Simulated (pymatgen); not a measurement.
# CuRh₂O₄: powder lines when the lattice is scaled

CuRh₂O₄ in the cubic space group Fd3̄m, a = 8.624 Å (computed by DFT). Kinematic patterns for X-rays of 0.5 Å, computed for this cell and for copies with all axes scaled by +1.0 % and +2.0 %.

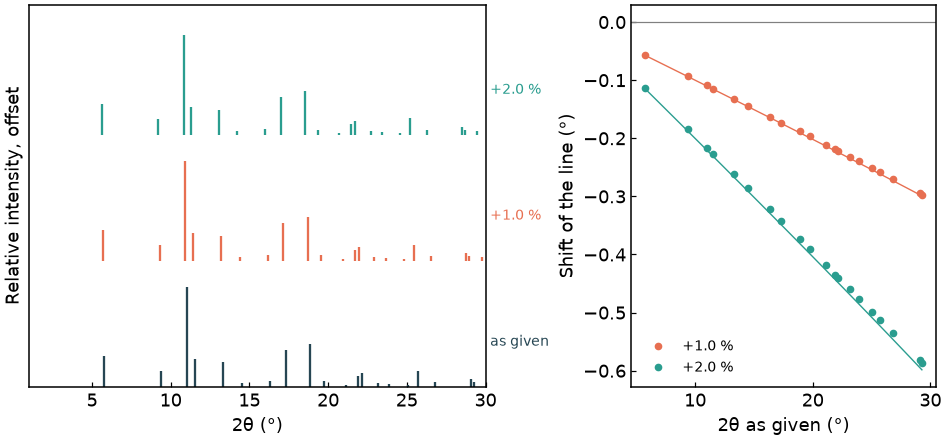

When every axis grows by 2.0 %, (111) at 5.76° moves by −0.11° and (662) at 29.28° by −0.59°. Differentiating Bragg's law gives Δ(2θ) = −2 tan θ · Δd/d (the curves on the right), so the same strain shifts lines at high angles most. That's why lattice constants are best taken from them. The run says nothing on whether this crystal structure is the stable one.

Wall times of the underlying runs (pymatgen, X-ray powder pattern, CuRh2O4): 3 runs, 1.9 s each, on 1 thread of Arm Neoverse V1, shared host.
